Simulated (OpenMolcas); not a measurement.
# Ag⁴⁺ among point charges: CASSCF and CASPT2 levels and susceptibility

How does a field of 6 point charges split the states of Ag⁴⁺, and what χT follows?

The numbers are computed with OpenMolcas 26.06 (state-averaged CASSCF and CASPT2, spin-orbit coupling by RASSI with atomic mean-field integrals), except any that are marked as measured or tabulated.

### 1 The system

```
Species                           : Ag⁴⁺ (silver, Z = 47, 43 electrons)
Basis                             : ANO-RCC-VDZP [6s5p3d1f], 43 functions
Scalar Hamiltonian                : DKH2, point nucleus
Inactive shells                   : 1s 2s 2p 3s 3p 3d 4s 4p
Active space                      : 7 electrons in 5 orbitals (4d)
Some configurations of this space : 4d⁷
Orbitals                          : optimised for each spin and parity, averaged over all roots
```

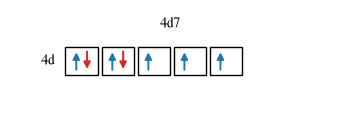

Outer shells as boxes.

The ion sits among 6 point charges of -1.36 e arranged as a tetragonal octahedron (D4h), 2.01 Å from the ion, with the axial distance 2.131 Å.

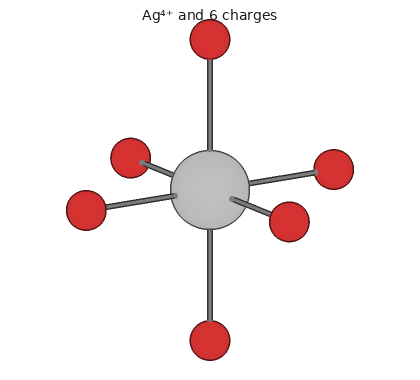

The ion and the point charges (red).

The work runs as a chain of OpenMolcas steps in one folder; each step below is one input file. Labels, J, g values, rates, χT and fits are worked out afterwards by a script from the matrices that RASSI stores. The input lists half of the charges; inversion (Group=XYZ) makes the rest.

### 2 Basis and integrals

Contents of a.inp:

```
&GATEWAY
Coord
1

Ag 0.0 0.0 0.0
Basis=ANO-RCC-VDZP
Group=XYZ
NoMove
AngMom=0.0 0.0 0.0
AMFI
XField
3 Angstrom 0
2.010000 0.000000 0.000000 -1.360000
0.000000 2.010000 0.000000 -1.360000
0.000000 0.000000 2.130600 -1.360000
&SEWARD
```

Run with:

```bash
$ OMP_NUM_THREADS=1 MOLCAS_MEM=1689 MOLCAS_PROJECT=a pymolcas a.inp > a.log
```

The log of the run:

```text
Basis set label: AG.ANO-RCC...6S5P3D1F.

      Electronic valence basis set:
      ------------------
      Associated Effective Charge  47.000000 au
      Associated Actual Charge     47.000000 au
      Nuclear Model: Point charge

      Shell  nPrim  nBasis  Cartesian Spherical Contaminant
         s      21       6        X
         p      18       5        X
         d      13       3                 X
         f       6       1                 X
                  Relativistic Douglas-Kroll-Hess integrals:
                    - DKH order of Hamiltonian: 2
                    - DKH order of Properties : 0
                  Atomic mean-field integrals
```

### 3 Reference wave functions, quartets of even parity, 10 roots

Contents of a.inp:

```
&RASSCF
FileOrb=start.orb
Symmetry=1
Spin=4
nActEl=7 0 0
Inactive=9 9
Ras2=5 0
CIRoot=10 10 1
SDav=10
CIMx=300
Iter=120 100
PrWF=0.3
OrbListing=Nothing
MaxOrb=0
>>> COPY $Project.JobIph JOB001
```

Run with:

```bash
$ OMP_NUM_THREADS=1 MOLCAS_MEM=1689 MOLCAS_PROJECT=a pymolcas a.inp > a.log
```

start.orb holds the contracted functions of the basis, ordered by shell, or the orbitals of the step before.

The log of the run, cut to the lines that bear on the results:

```text
[...]
      Number of active orbitals                  5
[...]
      Spin quantum number                      1.5
[...]
      Active orbitals                            5   0
[...]
      Number of CSFs                            10
      Number of root(s) required                10
[...]
      Convergence after  8 iterations
[...]
      Natural orbitals and occupation numbers for root  1
      sym 1:   1.113879   1.886121   1.000000   1.886121   1.113879
      Natural orbitals and occupation numbers for root  2
      sym 1:   1.943522   1.056478   1.000000   1.943522   1.056478
      Natural orbitals and occupation numbers for root  3
      sym 1:   1.943522   1.943522   1.056478   1.056478   1.000000
::    RASSCF root number  1 Total energy:  -5316.30381947
::    RASSCF root number  2 Total energy:  -5316.30150754
::    RASSCF root number  3 Total energy:  -5316.30150754
[...]
::    RASSCF root number  7 Total energy:  -5316.27204510
::    RASSCF root number  8 Total energy:  -5316.22079899
::    RASSCF root number  9 Total energy:  -5316.22079899
::    RASSCF root number 10 Total energy:  -5316.21180713
```

### 4 CASSCF: doublets of even parity, 40 roots

Contents of a.inp:

```
&RASSCF
FileOrb=start.orb
Symmetry=1
Spin=2
nActEl=7 0 0
Inactive=9 9
Ras2=5 0
CIRoot=40 40 1
SDav=40
CIMx=300
Iter=120 100
PrWF=0.3
OrbListing=Nothing
MaxOrb=0
>>> COPY $Project.JobIph JOB002
```

Run with:

```bash
$ OMP_NUM_THREADS=1 MOLCAS_MEM=1689 MOLCAS_PROJECT=a pymolcas a.inp > a.log
```

The log of the run, cut to the lines that bear on the results:

```text
[...]
      Number of active orbitals                  5
[...]
      Spin quantum number                      0.5
[...]
      Active orbitals                            5   0
[...]
      Number of CSFs                            40
      Number of root(s) required                40
[...]
      Convergence after  7 iterations
[...]
      Natural orbitals and occupation numbers for root  1
      sym 1:   1.887466   1.871673   0.305976   1.063211   1.871673
      Natural orbitals and occupation numbers for root  2
      sym 1:   1.782137   1.859886   0.408898   1.089192   1.859886
      Natural orbitals and occupation numbers for root  3
      sym 1:   1.130353   1.810569   1.059147   1.810569   1.189362
::    RASSCF root number  1 Total energy:  -5316.22930149
::    RASSCF root number  2 Total energy:  -5316.22354540
::    RASSCF root number  3 Total energy:  -5316.22004988
[...]
::    RASSCF root number 27 Total energy:  -5316.17357860
::    RASSCF root number 28 Total energy:  -5316.17220399
::    RASSCF root number 29 Total energy:  -5316.11784904
::    RASSCF root number 30 Total energy:  -5316.11784904
```

### 5 State interaction with spin-orbit coupling

Contents of a.inp:

```
&RASSI
NrOfJobIphs=2 10 40
1 2 3 4 5 6 7 8 9 10
1 2 3 4 5 6 7 8 9 10 11 12 13 14 15 16 17 18 19 20 21 22 23 24 25 26 27
28 29 30 31 32 33 34 35 36 37 38 39 40
IphNames
JOB001
JOB002
EJob
SpinOrbit
DIPRint=1.0
SOCoupling=1000.0
Subsets=2
Property=9
'ANGMOM' 1 'ANGMOM' 2 'ANGMOM' 3 'MLTPL  1' 1 'MLTPL  1' 2 'MLTPL  1' 3
'AMFI' 1 'AMFI' 2 'AMFI' 3
SOProperty=3
'ANGMOM' 1 'ANGMOM' 2 'ANGMOM' 3
```

The log of the run:

```text
SPIN-FREE ENERGIES:
  (Shifted by EMIN (a.u.) =      -5316.3038194713)

 SF State       Relative EMIN(au)   Rel lowest level(eV)    D:o, cm**(-1)      L_eff

     1             0.0000000000        0.0000000000              0.0000         3.0
     2             0.0023119363        0.0629109906            507.4114         3.0
     3             0.0023119363        0.0629109906            507.4114         3.0
     4             0.0140270020        0.3816941687           3078.5711         3.0
     5             0.0159839920        0.4349465803           3508.0808         3.0
     6             0.0159839920        0.4349465803           3508.0808         3.0
     7             0.0317743762        0.8646248249           6973.6695         3.0
    11             0.0745179833        2.0277376249          16354.8069         4.0
    12             0.0802740699        2.1843687210          17618.1219         4.0
     8             0.0830204847        2.2591024751          18220.8903         1.0
     9             0.0830204847        2.2591024751          18220.8903         1.0
    13             0.0837695922        2.2794867279          18385.3004         4.2
    14             0.0848380950        2.3085621721          18619.8096         4.0
    15             0.0848380950        2.3085621721          18619.8096         4.0
    16             0.0870320114        2.3682616781          19101.3186         4.0
    17             0.0875853067        2.3833176094          19222.7529         4.1
    18             0.0875853067        2.3833176094          19222.7529         4.1
    10             0.0920123380        2.5037832696          20194.3740         1.0
    19             0.0934019020        2.5415952327          20499.3480         4.0
    20             0.1062419741        2.8909913941          23317.4181         3.7
    21             0.1062419741        2.8909913941          23317.4181         3.7
    22             0.1072655948        2.9188455323          23542.0769         2.5
    23             0.1132128589        3.0806788328          24847.3505         4.9
    24             0.1135513831        3.0898905449          24921.6480         4.5
    25             0.1135513831        3.0898905449          24921.6480         4.5
    26             0.1158569473        3.1526281432          25427.6608         4.5
    27             0.1158569473        3.1526281432          25427.6608         4.5
    28             0.1160917257        3.1590167885          25479.1887         4.5
    29             0.1182490471        3.2177204935          25952.6660         4.7
    30             0.1196115607        3.2547963764          26251.7032         4.8
    31             0.1256089482        3.4179936044          27567.9776         3.8
    32             0.1256089482        3.4179936044          27567.9776         3.8
    33             0.1277752105        3.4769406044          28043.4172         2.5
    34             0.1287887015        3.5045191018          28265.8528         4.3
    35             0.1294297156        3.5219619816          28406.5391         2.3
    36             0.1302408750        3.5440347535          28584.5680         3.1
    37             0.1302408750        3.5440347535          28584.5680         3.1
    38             0.1316154801        3.5814396651          28886.2590         2.9
    39             0.1859704296        5.0605131914          40815.7915         3.0
    40             0.1859704296        5.0605131914          40815.7915         3.0
Eigenvalues of complex Hamiltonian:
   -----------------------------------
  (Shifted by EMIN (a.u.) =      -5316.3038194713)

 SO State       Relative EMIN(au)   Rel lowest level(eV)    D:o, cm**(-1)     J-value

     1            -0.0151429807        0.0000000000              0.0000         4.1
     2            -0.0151429807        0.0000000000              0.0000         4.1
     3            -0.0123799798        0.0751850837            606.4086         4.1
     4            -0.0123799798        0.0751850837            606.4086         4.1
     5            -0.0103129619        0.1314315058           1060.0666         2.2
     6            -0.0103129619        0.1314315058           1060.0666         2.2
     7            -0.0056913593        0.2571917192           2074.3911         3.6
     8            -0.0056913593        0.2571917192           2074.3911         3.6
     9            -0.0043864721        0.2926995088           2360.7807         3.0
    10            -0.0043864721        0.2926995088           2360.7807         3.0
    11             0.0053491236        0.5576185653           4497.4970         2.7
    12             0.0053491236        0.5576185653           4497.4970         2.7
    13             0.0113110136        0.7198498572           5805.9807         2.6
    14             0.0113110136        0.7198498572           5805.9807         2.6
    15             0.0127851870        0.7599641595           6129.5243         3.0
    16             0.0127851870        0.7599641595           6129.5243         3.0
    17             0.0131198349        0.7690703910           6202.9710         2.7
    18             0.0131198349        0.7690703910           6202.9710         2.7
    19             0.0193119320        0.9375659384           7561.9793         1.9
    20             0.0193119320        0.9375659384           7561.9793         1.9
    21             0.0198696295        0.9527416606           7684.3797         2.2
    22             0.0198696295        0.9527416606           7684.3797         2.2
    23             0.0221065651        1.0136117787           8175.3303         1.8
    24             0.0221065651        1.0136117787           8175.3303         1.8
    25             0.0366772949        1.4101015349          11373.2359         2.0
    26             0.0366772949        1.4101015349          11373.2359         2.0
    27             0.0370194294        1.4194114874          11448.3257         1.6
    28             0.0370194294        1.4194114874          11448.3257         1.6
    29             0.0680755214        2.2644908040          18264.3501         3.1
    30             0.0680755214        2.2644908040          18264.3501         3.1
    31             0.0719961192        2.3711757050          19124.8218         3.6
    32             0.0719961192        2.3711757050          19124.8218         3.6
    33             0.0732829616        2.4061924689          19407.2511         1.9
    34             0.0732829616        2.4061924689          19407.2511         1.9
    35             0.0739732119        2.4249751363          19558.7435         1.5
    36             0.0739732119        2.4249751363          19558.7435         1.5
    37             0.0762196992        2.4861051712          20051.7905         2.5
    38             0.0762196992        2.4861051712          20051.7905         2.5
    39             0.0762827330        2.4878204087          20065.6248         1.9
    40             0.0762827330        2.4878204087          20065.6248         1.9
    41             0.0787771716        2.5556975401          20613.0908         4.0
Weights of the five most important spin-orbit-free states for each spin-orbit state.

 SO State  Total energy (au)           Spin-free states, spin, and weights
 -------------------------------------------------------------------------------------------------------
    1        -0.015143       1 1.5  0.4665    3 1.5  0.2275    2 1.5  0.2275    4 1.5  0.0240    6 1.5  0.0147
    2        -0.015143       1 1.5  0.4665    3 1.5  0.2275    2 1.5  0.2275    4 1.5  0.0240    6 1.5  0.0147
    3        -0.012380       1 1.5  0.3673    2 1.5  0.2064    3 1.5  0.2064    4 1.5  0.1115    5 1.5  0.0398
    4        -0.012380       1 1.5  0.3673    2 1.5  0.2064    3 1.5  0.2064    4 1.5  0.1115    5 1.5  0.0398
    5        -0.010313       2 1.5  0.3178    3 1.5  0.3178    6 1.5  0.1252    5 1.5  0.1252    1 1.5  0.0630
    6        -0.010313       2 1.5  0.3178    3 1.5  0.3178    6 1.5  0.1252    5 1.5  0.1252    1 1.5  0.0630
    7        -0.005691       3 1.5  0.2181    2 1.5  0.2181    1 1.5  0.1455    4 1.5  0.1362    5 1.5  0.0996
    8        -0.005691       3 1.5  0.2181    2 1.5  0.2181    1 1.5  0.1455    4 1.5  0.1362    5 1.5  0.0996
    9        -0.004386       4 1.5  0.1928    2 1.5  0.1613    3 1.5  0.1613    1 1.5  0.1574    6 1.5  0.1163
   10        -0.004386       4 1.5  0.1928    2 1.5  0.1613    3 1.5  0.1613    1 1.5  0.1574    6 1.5  0.1163
   11         0.005349       1 1.5  0.3369    3 1.5  0.2519    2 1.5  0.2519    4 1.5  0.0742    5 1.5  0.0361
   12         0.005349       1 1.5  0.3369    3 1.5  0.2519    2 1.5  0.2519    4 1.5  0.0742    6 1.5  0.0361
```

Time for these steps: 10 s (1 thread of Arm Neoverse V1, shared host).

States without spin-orbit coupling:

```
state  degeneracy  E (cm-1)  free-ion L (%)
  4A2           1         0          F (99)
   4E           2       507         F (100)
  4B2           1      3079         F (100)
   4E           2      3508         F (100)
  4B1           1      6974         F (100)
  2A1           1     16355          G (68)
  2B1           1     17618          G (74)
   4E           2     18221          P (99)
  2A2           1     18385          G (81)
   2E           2     18620          G (90)
  2B2           1     19101          G (97)
   2E           2     19223          G (85)
  4A2           1     20194          P (99)
  2A1           1     20499         G (100)
   2E           2     23317          H (52)
  2A2           1     23542          P (75)
  2A2           1     24847          H (87)
   2E           2     24922          H (77)
   2E           2     25428          H (74)
  2B2           1     25479          H (80)
  2A1           1     25953          H (78)
  2B1           1     26252          H (83)
   2E           2     27568          H (49)
  2A1           1     28043          D (81)
```

With spin-orbit coupling:

```json
{"E (cm-1)": "0.0", "Degeneracy": "2", "Label": "E1/2", "2S+1": "4", "g": "2.40 6.10 6.10"}
{"E (cm-1)": "606.4", "Degeneracy": "2", "Label": "E3/2", "2S+1": "4", "g": "3.09 3.55 3.55"}
{"E (cm-1)": "1060", "Degeneracy": "2", "Label": "E1/2", "2S+1": "4", "g": "1.39 1.39 9.02"}
{"E (cm-1)": "2074", "Degeneracy": "2", "Label": "E3/2", "2S+1": "4", "g": "2.55 2.55 4.62"}
{"E (cm-1)": "2361", "Degeneracy": "2", "Label": "E1/2", "2S+1": "4", "g": "1.52 1.52 5.74"}
{"E (cm-1)": "4497", "Degeneracy": "2", "Label": "E3/2", "2S+1": "4", "g": "0.08 1.56 1.56"}
{"E (cm-1)": "5806", "Degeneracy": "2", "Label": "E1/2", "2S+1": "4", "g": "2.06 2.06 4.03"}
{"E (cm-1)": "6130", "Degeneracy": "2", "Label": "E3/2", "2S+1": "4", "g": "0.57 4.11 4.11"}
{"E (cm-1)": "6203", "Degeneracy": "2", "Label": "E1/2", "2S+1": "4", "g": "2.60 2.60 3.71"}
{"E (cm-1)": "7562", "Degeneracy": "2", "Label": "E3/2", "2S+1": "4", "g": "0.56 0.56 2.08"}
{"E (cm-1)": "7684", "Degeneracy": "2", "Label": "E1/2", "2S+1": "4", "g": "2.66 2.66 2.84"}
{"E (cm-1)": "8175", "Degeneracy": "2", "Label": "E3/2", "2S+1": "4", "g": "1.18 2.86 2.86"}
{"E (cm-1)": "11373", "Degeneracy": "2", "Label": "E1/2", "2S+1": "4", "g": "0.25 0.25 2.71"}
{"E (cm-1)": "11448", "Degeneracy": "2", "Label": "E3/2", "2S+1": "4", "g": "0.64 1.87 1.87"}
{"E (cm-1)": "18264", "Degeneracy": "2", "Label": "E1/2", "2S+1": "2", "g": "0.51 3.18 3.18"}
{"E (cm-1)": "19125", "Degeneracy": "2", "Label": "E3/2", "2S+1": "2", "g": "1.10 1.10 4.86"}
{"E (cm-1)": "19407", "Degeneracy": "2", "Label": "E1/2", "2S+1": "4", "g": "0.18 2.89 2.89"}
{"E (cm-1)": "19559", "Degeneracy": "2", "Label": "E3/2", "2S+1": "4", "g": "0.70 0.70 3.75"}
{"E (cm-1)": "20052", "Degeneracy": "2", "Label": "E1/2", "2S+1": "2", "g": "2.71 2.71 3.22"}
{"E (cm-1)": "20066", "Degeneracy": "2", "Label": "E3/2", "2S+1": "4", "g": "0.12 0.12 6.38"}
{"E (cm-1)": "20613", "Degeneracy": "2", "Label": "E3/2", "2S+1": "2", "g": "1.43 1.43 2.29"}
{"E (cm-1)": "20881", "Degeneracy": "2", "Label": "E1/2", "2S+1": "4", "g": "1.96 4.28 4.28"}
{"E (cm-1)": "21390", "Degeneracy": "2", "Label": "E3/2", "2S+1": "4", "g": "0.85 0.85 4.59"}
{"E (cm-1)": "21836", "Degeneracy": "2", "Label": "E1/2", "2S+1": "2", "g": "1.73 4.02 4.02"}
```

The table of states holds 24 of 37 computed; the rest, higher up, is left out. Principal g values are given for doublets only; a zero marks a field direction without first-order Zeeman splitting.

Powder χT (cm³ K/mol): 2.52 at 2 K, 2.54 at 5 K, 2.56 at 10 K, 2.62 at 20 K, 2.79 at 50 K, 3.08 at 100 K, 3.36 at 150 K, 3.62 at 200 K, 3.84 at 250 K, 4.03 at 300 K.

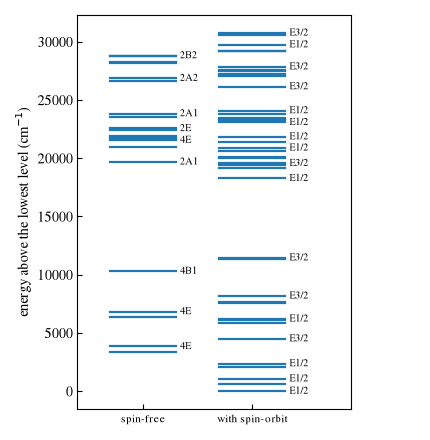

The states in the field without (left) and with (right) spin-orbit coupling.

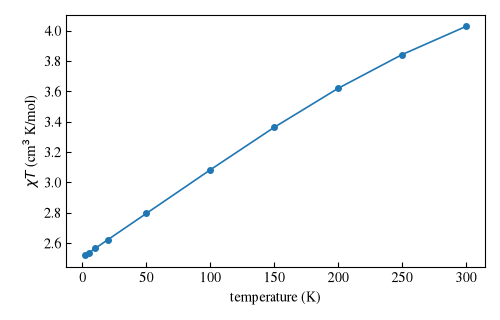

χT against temperature.

### 6 CASPT2: IPEA 0.25, imaginary shift 0.1 (closed shells correlated: 4s 4p)

Contents of a.inp:

```
>>> COPY JOB001 $Project.JobIph
&CASPT2
Multistate=10 1 2 3 4 5 6 7 8 9 10
NoMult
Frozen=8 6
IPEA=0.25
Imaginary=0.1
MaxIter=60
WThr=0.0 0.3 0.05
PrWF=0.5
NoMix
>>> COPY JOB002 $Project.JobIph
&CASPT2
Multistate=40 1 2 3 4 5 6 7 8 9 10 11 12 13 14 15 16 17 18 19 20 21 22
23 24 25 26 27 28 29 30 31 32 33 34 35 36 37 38 39 40
NoMult
Frozen=8 6
IPEA=0.25
Imaginary=0.1
MaxIter=60
WThr=0.0 0.3 0.05
PrWF=0.5
NoMix
```

The log of the run, cut to the lines that bear on the results:

```text
[...]
      Active orbitals                            5   0
[...]
      E2 (Variational):          -0.2448033997
      Total energy:           -5316.5486228710
[...]
::    CASPT2 Root  1     Total energy:  -5316.54862287
::    CASPT2 Root  2     Total energy:  -5316.54583533
[...]
::    CASPT2 Root 27     Total energy:  -5316.42731896
::    CASPT2 Root 28     Total energy:  -5316.42702971
::    CASPT2 Root 29     Total energy:  -5316.37801097
::    CASPT2 Root 30     Total energy:  -5316.37801097
```

This run: 3.3 s of run time, 1 thread of Arm Neoverse V1, shared host.

SS-CASPT2: lowest energy less the reference's lowest, -0.2448 hartree; reference weights 0.955 to 0.961.

States without spin-orbit coupling:

```
state  degeneracy  E (cm-1)  free-ion L (%)
  4A2           1         0          F (99)
   4E           2       612         F (100)
  4B2           1      3448         F (100)
   4E           2      3579         F (100)
  4B1           1      7556         F (100)
  2A1           1     15578          G (68)
   4E           2     16543          P (99)
  2B1           1     16744          G (74)
  2A2           1     17122          G (81)
   2E           2     17399          G (90)
  2B2           1     17714          G (97)
   2E           2     17977          G (85)
  4A2           1     18780          P (99)
  2A1           1     19088         G (100)
  2A2           1     20340          P (75)
   2E           2     21228          H (52)
   2E           2     23480          H (77)
  2A2           1     23800          H (87)
  2B2           1     24035          H (80)
   2E           2     24121          H (74)
  2A1           1     24907          H (78)
  2B1           1     25323          H (83)
  2A1           1     25718          D (81)
  2B1           1     25957          D (87)
```

With spin-orbit coupling:

```csv
E (cm-1),Degeneracy,Label,2S+1,g
0,2,E1/2,4,2.38 6.12 6.12
640,2,E3/2,4,3.23 3.23 3.37
1090,2,E1/2,4,1.22 1.22 9.28
2150,2,E3/2,4,2.23 2.23 4.88
2450,2,E1/2,4,1.30 1.30 5.89
4540,2,E3/2,4,0.19 1.44 1.44
5970,2,E1/2,4,1.88 3.13 3.13
6230,2,E3/2,4,0.58 3.92 3.92
6350,2,E1/2,4,1.50 1.50 5.81
7660,2,E1/2,4,2.59 2.59 2.82
7730,2,E3/2,4,0.61 0.61 1.86
8200,2,E3/2,4,1.44 2.83 2.83
11750,2,E1/2,4,0.20 0.20 2.80
11760,2,E3/2,4,0.68 1.95 1.95
17100,2,E1/2,2,0.20 0.20 1.22
17610,2,E1/2,2,0.41 0.41 1.65
17840,2,E3/2,4,0.58 0.58 3.88
17910,2,E3/2,2,0.83 0.83 5.78
18470,2,E3/2,4,1.27 1.27 5.73
18780,2,E1/2,2,2.63 2.63 3.65
19220,2,E1/2,4,1.92 4.15 4.15
19380,2,E3/2,2,1.52 1.52 3.09
19890,2,E3/2,4,1.52 1.52 3.87
20430,2,E1/2,2,1.62 4.15 4.15
```

Powder χT (cm³ K/mol): 2.53 at 2 K, 2.55 at 5 K, 2.57 at 10 K, 2.63 at 20 K, 2.79 at 50 K, 3.07 at 100 K, 3.33 at 150 K, 3.58 at 200 K, 3.80 at 250 K, 3.98 at 300 K.

### 7 The methods side by side

A. CASSCF
B. SS-CASPT2, IPEA 0.25, imaginary shift 0.1 (closed shells correlated: 4s 4p)

```
method  ground state  first state of that spin (cm-1)  first gap with spin-orbit (cm-1)  χT at 300 K
     A           4A2                         4E 507.4                             606.4         4.03
     B           4A2                         4E 611.8                             638.7         3.98
```

(Part 1 of 2 ends here.)
